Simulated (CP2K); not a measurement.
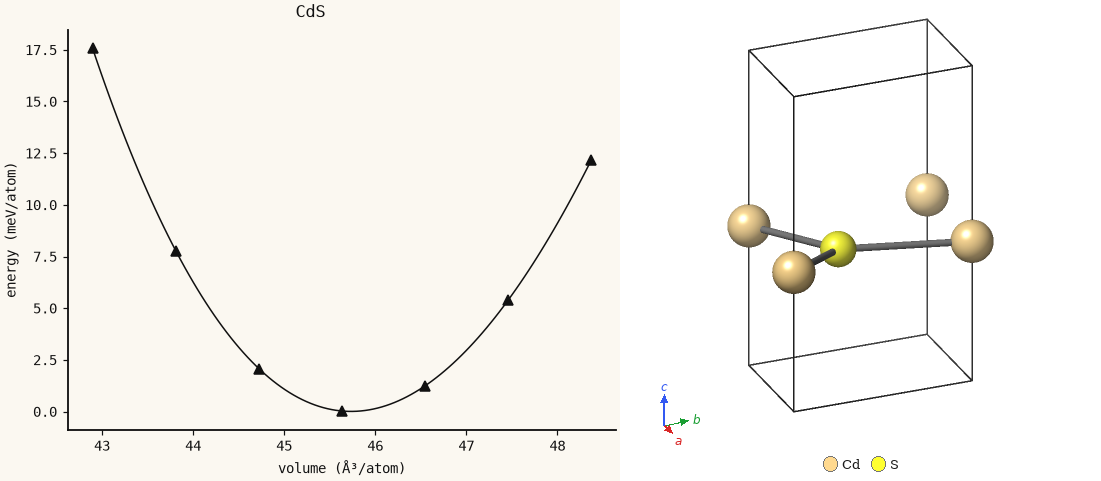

Plotted: energy against volume for CdS, space group P3m1 (No. 156). The conventional cell is drawn beside the plot.

Cell as given: a = 4.261 Å, b = 4.261 Å, c = 5.804 Å, α = 90.00°, β = 90.00°, γ = 120.00°; 2 atoms.

How it was computed, with CP2K 2026.2: DFT in Gaussian orbitals with a plane-wave density, no spin polarisation; energies at scaled volumes of the given cell, shape and fractions fixed, counted from the fit's minimum, third-order Birch-Murnaghan fit. Level: PBE.

k mesh 7×7×5; occupations Fermi–Dirac; smearing width 0.05 eV; potentials GTH PBE with UZH TZVP basis; density cutoff 6123 eV; program settings ngrids 4, basis sets Cd TZVP-MOLOPT-PBE-GTH-q12, basis sets S TZVP-MOLOPT-PBE-GTH-q6, cutoff ry 450 Ry, rel cutoff ry 60 Ry.

Give the fitted equation-of-state parameters.

Answer. A third-order Birch–Murnaghan fit gives V0 = 45.73 Å³/atom, B0 = 28.4 GPa and B′ = 4.5.

Limits of the calculation: shape and atomic fractions are frozen while scaling, which makes layered, chain and framework solids too stiff.

The PBE equation of state behind this (2 atoms in its input) needed 2.3 min of wall time on one thread of Intel Xeon Platinum 8375C (Ice Lake). The host was shared with other jobs.
